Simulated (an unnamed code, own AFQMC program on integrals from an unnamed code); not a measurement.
# NHO (triplet): quantum Monte Carlo beside coupled cluster at angle O2–N1–H3 = 180.0°, cc-pVDZ, part 2 of 2

unnamed code, Gaussian basis, and an in-house AFQMC program on its integrals; all values are calculated; cc-pVDZ, frozen cores. Earlier steps stand in the parts before.

### 9 CCSDT(Q) on UHF

The input, in.yaml:

```yaml
crystal:
  periodic: [false, false, false]
  atoms:
    - {symbol: N, position_ang: [0.000000, 0.000000, 0.061647]}
    - {symbol: O, position_ang: [0.000000, 0.000000, -1.151416]}
    - {symbol: H, position_ang: [0.000000, 0.000000, 1.089769]}
basis:
  gaussian: {orbitals: cc-pVDZ}
magnetization: {spin_polarized: true, initial_magnetization: 2}
correlation: {method: ccsdt_q, electrons: outside_noble_gas}
```

On the command line:

```console
$ dft run in.yaml --threads 1 --pin off --events-out ev --progress --plain --max-ram 1382MiB
```

Output:

```text
Functional definition: HF
  name "HF"
  cite "Fock, Z. Phys. 61, 126 (1930) doi:10.1007/BF01340294"
  parent pbe
  exchange = exact_x
  correlation = 0
546 factors; integrals over basis functions are off by at most 1.4e-7 eV
mean field evaluation 1: about -3530.1218 eV, gradient 1.3e1 eV
mean field evaluation 2: about -3530.1241 eV, gradient 1.3e1 eV
mean field evaluation 4: about -3530.9015 eV, gradient 3.1e0 eV
mean field evaluation 8: about -3530.9550 eV, gradient 1.3e-1 eV
mean field evaluation 16: about -3530.9425 eV, gradient 7.7e-1 eV
mean field -3530.95541239 eV, -129.7602180380 hartree, gradient 2.6e-6 eV, S^2 2.041909; 0 other end points of the search recorded, 0 dependent functions left out
2 core orbitals not correlated: weight in the atoms' cores, before any rotation towards them, 1.000 or more for the frozen orbitals, at most 0.000 for the correlated occupied ones
reference -3530.95541239 eV, -129.7602180380 hartree; 7, 5 occupied and 24, 26 virtual orbitals, 546 factors
second order -8.66653656 eV of doubles, -0.00000000 eV of singles
cycle   1  -8.69849023 eV  change   -3.2e-2 eV  update   8.2e-2
cycle   2  -9.11479806 eV  change   -4.2e-1 eV  update   3.5e-2
cycle   3  -9.32843833 eV  change   -2.1e-1 eV  update   1.9e-2
cycle   4  -9.31373932 eV  change    1.5e-2 eV  update   6.0e-3
cycle   5  -9.30459756 eV  change    9.1e-3 eV  update   3.3e-3
cycle   6  -9.30748703 eV  change   -2.9e-3 eV  update   1.1e-3
cycle   7  -9.30949767 eV  change   -2.0e-3 eV  update   4.5e-4
cycle   8  -9.30936156 eV  change    1.4e-4 eV  update   1.6e-4
cycle   9  -9.30921189 eV  change    1.5e-4 eV  update   7.3e-5
cycle  10  -9.30922913 eV  change   -1.7e-5 eV  update   3.1e-5
cycle  11  -9.30920544 eV  change    2.4e-5 eV  update   1.5e-5
cycle  12  -9.30920655 eV  change   -1.1e-6 eV  update   7.6e-6
cycle  13  -9.30922217 eV  change   -1.6e-5 eV  update   3.3e-6
cycle  14  -9.30922278 eV  change   -6.1e-7 eV  update   1.4e-6
perturbative correction -0.03565256 eV, -0.0013102073 hartree
Total energy: -3540.30028773 eV, -130.1036358724 hartree
```

It took 5.5 s on 1 thread of Intel Xeon 6975P-C (Granite Rapids), shared host.

From the report: ⟨S²⟩ of the determinant 2.042 (pure triplet: 2.00); correlation -9.3449 eV; T1 0.019; largest double amplitude 0.10.

### 10 Phaseless AFQMC, CISD trial on UHF

It reads the integrals that the CCSD(T) run on this determinant wrote.

On the command line:

```console
$ afqmc ham --method phaseless --trial cisd --walkers 60 --populations 1 --least-time 40 --time-step 0.005 --steps-per-block 50 --equilibration-blocks 28 --max-blocks 300 --target-error 0.00042 --factor-cut 1e-05 --start spin_pure --seed 7764 --release-times 0.24,0.51,0.99,1.62,2.4 --release-step 0.03 --release-every 4 --taylor-order 6
```

Output:

```text
orbitals 31  electrons 7 5  factors 228 of 307
reference energy -129.76021539 Eh
CCSD correlation -0.33254645 Eh in 10 cycles, weight of the determinant in the CISD state 0.8985
energy of the start -130.090509 Eh
 block  time / (1/Eh)  mean weight  energy / Eh
     1     0.250  0.9976  -130.088768
     2     0.500  1.0005  -130.093909
     3     0.750  1.0005  -130.095746
     4     1.000  1.0023  -130.100136
     5     1.250  0.9997  -130.099602
     6     1.500  0.9973  -130.106871
     7     1.750  0.9997  -130.102725
     8     2.000  0.9992  -130.095789
     9     2.250  0.9980  -130.109223
    10     2.500  1.0001  -130.097709
    17     4.250  0.9981  -130.109437
    25     6.250  1.0026  -130.096070
    33     8.250  1.0014  -130.107434
    41    10.250  0.9971  -130.103654
    49    12.250  0.9977  -130.097828
    57    14.250  1.0012  -130.097300
    65    16.250  1.0002  -130.102419
    73    18.250  1.0034  -130.093259
    81    20.250  0.9998  -130.110378
    89    22.250  1.0030  -130.098296
    97    24.250  1.0026  -130.095841
   105    26.250  0.9985  -130.097896
   113    28.250  1.0001  -130.118022
   121    30.250  0.9974  -130.103836
   129    32.250  1.0010  -130.094782
   137    34.250  1.0052  -130.095402
   145    36.250  0.9978  -130.099252
   153    38.250  1.0019  -130.107762
   161    40.250  0.9997  -130.099550
   169    42.250  1.0023  -130.096669
   177    44.250  1.0008  -130.101604
   185    46.250  1.0000  -130.099971
   193    48.250  1.0020  -130.110834
   201    50.250  0.9998  -130.095390
   209    52.250  1.0018  -130.096827
   217    54.250  1.0026  -130.105239
   225    56.250  1.0018  -130.093971
   233    58.250  1.0021  -130.109176
   241    60.250  0.9959  -130.096822
   249    62.250  1.0011  -130.091241
   257    64.250  0.9996  -130.093043
   265    66.250  0.9988  -130.107769
   273    68.250  1.0003  -130.096754
   281    70.250  1.0020  -130.100470
   289    72.250  1.0013  -130.096338
   297    74.250  1.0008  -130.101579
   305    76.250  1.0012  -130.096062
   313    78.250  0.9964  -130.102090
   321    80.250  1.0021  -130.098009
blocks merged  error / Eh  count
     1  0.000400  300
     2  0.000469  150
     4  0.000507  75
     8  0.000621  37
    16  0.000623  18
    32  0.000755  9
released: time / (1/Eh)  energy / Eh  error  mean overlap
  0.24  -130.102845  0.000641  0.9913
  0.51  -130.103645  0.000573  0.9856
  0.99  -130.102642  0.000618  0.9908
  1.62  -130.103016  0.000760  1.0024
  2.40  -130.102709  0.001456  1.0139
energy -130.101530 +/- 0.000623 Eh
```

Energy -3540.2430 ± 0.0170 eV. Caveats: constraint bias not in the error.

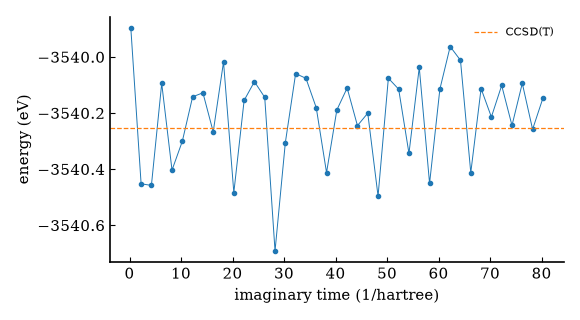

Block energies along the walk.

### 11 Phaseless AFQMC, single-determinant trial on UHF

It reads the integrals that the CCSD(T) run on this determinant wrote.

On the command line:

```console
$ afqmc ham --method phaseless --trial hf --walkers 120 --populations 1 --least-time 40 --time-step 0.005 --steps-per-block 20 --equilibration-blocks 112 --max-blocks 600 --target-error 0.00126 --factor-cut 1e-05 --start spin_pure --seed 9722 --taylor-order 6
```

Output:

```text
orbitals 31  electrons 7 5  factors 228 of 307
reference energy -129.76021539 Eh
CCSD correlation -0.33254645 Eh in 10 cycles, weight of the determinant in the CISD state 0.8985
energy of the start -129.761568 Eh
 block  time / (1/Eh)  mean weight  energy / Eh
     1     0.100  1.0031  -129.864811
     2     0.200  1.0054  -129.952535
     3     0.300  1.0047  -129.997708
     4     0.400  1.0022  -130.012629
     5     0.500  1.0018  -130.039911
     6     0.600  1.0013  -130.065202
     7     0.700  1.0025  -130.087693
     8     0.800  1.0023  -130.096478
     9     0.900  1.0030  -130.096361
    10     1.000  0.9990  -130.065075
    18     1.800  1.0022  -130.124437
    35     3.500  1.0003  -130.054797
    52     5.200  0.9964  -130.120883
    69     6.900  1.0021  -130.118180
    86     8.600  0.9965  -130.125951
   103    10.300  1.0029  -130.075126
   120    12.000  1.0030  -130.084406
   137    13.700  0.9971  -130.107989
   154    15.400  1.0008  -130.056475
   171    17.100  1.0000  -130.052839
   188    18.800  1.0027  -130.190549
   205    20.500  1.0028  -130.170644
   222    22.200  0.9998  -130.064159
   239    23.900  0.9996  -130.038173
   256    25.600  0.9975  -130.102863
   273    27.300  1.0002  -130.107030
   290    29.000  0.9969  -130.099481
   307    30.700  1.0022  -130.086781
   324    32.400  1.0030  -130.104289
   341    34.100  0.9993  -130.063423
   358    35.800  1.0000  -130.121912
   375    37.500  0.9987  -130.104175
   392    39.200  1.0008  -130.076154
   409    40.900  1.0002  -130.077461
   426    42.600  1.0005  -130.075620
   443    44.300  0.9985  -130.074788
   460    46.000  0.9988  -130.106267
   477    47.700  0.9997  -130.043217
   494    49.400  0.9994  -130.087832
   511    51.100  1.0001  -130.098019
   528    52.800  1.0013  -130.070601
   545    54.500  0.9984  -130.089768
   562    56.200  0.9946  -130.028291
   579    57.900  1.0004  -130.113473
   596    59.600  0.9991  -130.067804
   613    61.300  0.9995  -130.119737
   630    63.000  1.0031  -130.124424
   647    64.700  1.0012  -130.158362
   664    66.400  0.9999  -130.088256
   681    68.100  1.0001  -130.061952
   698    69.800  1.0031  -130.157228
blocks merged  error / Eh  count
     1  0.001230  600
     2  0.001616  300
     4  0.002040  150
     8  0.002515  75
    16  0.002699  37
    32  0.002491  18
    64  0.002170  9
energy -130.098365 +/- 0.002699 Eh
```

Energy -3540.1569 ± 0.0734 eV. Caveats: constraint bias not in the error; error above the target.

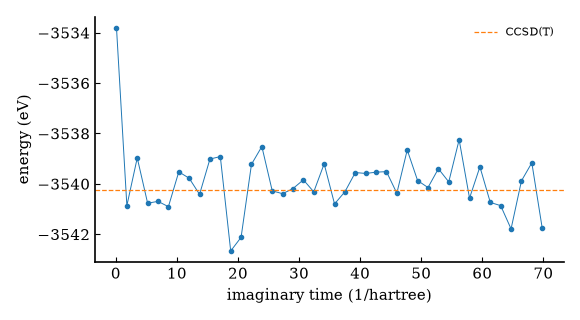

Block energies along the walk.

### 12 Free-projection AFQMC, CISD trial on UHF

It reads the integrals that the CCSD(T) run on this determinant wrote.

On the command line:

```console
$ afqmc ham --method free --trial cisd --walkers 60 --time-step 0.03 --max-blocks 80 --target-error 0.00042 --factor-cut 1e-05 --seed 5039 --times 0,0.21,0.42,0.81,1.2,1.8,2.4,3 --taylor-order 8
```

Output:

```text
orbitals 31  electrons 7 5  factors 228 of 307
reference energy -129.76021539 Eh
CCSD correlation -0.33254645 Eh in 10 cycles, weight of the determinant in the CISD state 0.8985
repeat  energy at the last time / Eh  error
    10  -130.103672  0.002417
    20  -130.105209  0.002026
    30  -130.104421  0.001446
    40  -130.103999  0.001142
    50  -130.103768  0.001032
    60  -130.103766  0.000927
    70  -130.104192  0.001080
    80  -130.104080  0.000964
time / (1/Eh)  energy / Eh  error  mean overlap
  0.00  -130.092758  0.000296  1.1131
  0.21  -130.099646  0.000383  1.1096
  0.42  -130.101515  0.000373  1.1088
  0.81  -130.102689  0.000483  1.1111
  1.20  -130.103089  0.000487  1.1111
  1.80  -130.104136  0.000633  1.1087
  2.40  -130.104050  0.000757  1.1112
  3.00  -130.104080  0.000964  1.0926
energy -130.104080 +/- 0.000964 Eh
```

Energy -3540.3124 ± 0.0262 eV. Caveats: remainder of the start not in the error; error above the target.

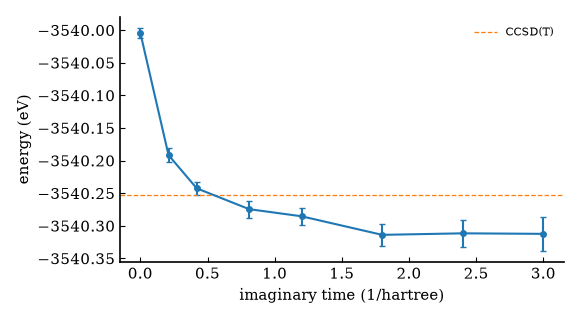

Energy against projection time, with error bars.

### 13 All levels side by side

On the UHF determinant, counted from CCSDT(Q) (a yardstick, not exact):

```csv
level,energy (eV),from CCSDT(Q) (meV),statistical error (meV)
HF,-3530.9553,+9344.9,
MP2,-3539.6219,+678.4,
CCSD,-3540.0044,+295.9,
CCSD(T),-3540.2526,+47.7,
CCSDT(Q),-3540.3003,0.0,
"Phaseless AFQMC, CISD trial, step 0.005, 60 walkers",-3540.2430,+57.3,17.0
"Phaseless AFQMC, single-determinant trial, step 0.005, 120 walkers",-3540.1569,+143.4,73.4
"Free-projection AFQMC, CISD trial, step 0.03, 60 walkers",-3540.3124,-12.1,26.2
```

The functionals' totals stand on their own zeros and serve differences with other points: PBE -3545.494 eV; r2SCAN -3547.445 eV; PBE0 -3545.346 eV; B3LYP -3549.104 eV; wB97M-V -3547.946 eV; B2PLYP -3545.940 eV.

### 14 Outcome

The summary covers parts 1 to 2.

```
                                                      quantity              value
                                  CCSD(T) on UHF from CCSDT(Q)          +47.7 meV
              Phaseless AFQMC, CISD trial on UHF from CCSDT(Q)   +57.3 ± 17.0 meV
Phaseless AFQMC, single-determinant trial on UHF from CCSDT(Q)  +143.4 ± 73.4 meV
        Free-projection AFQMC, CISD trial on UHF from CCSDT(Q)   -12.1 ± 26.2 meV
```

**Reading.** On UHF the phaseless walk with the CISD trial lies +57.3 meV from CCSDT(Q), 3 times its error bar. Free projection has no constraint; at the last time it gives -12.1 ± 26.2 meV, and from a start that isn't spin pure other spins can mix in. Error bars are statistical and leave out the constraint, the time step and what remains of the start.
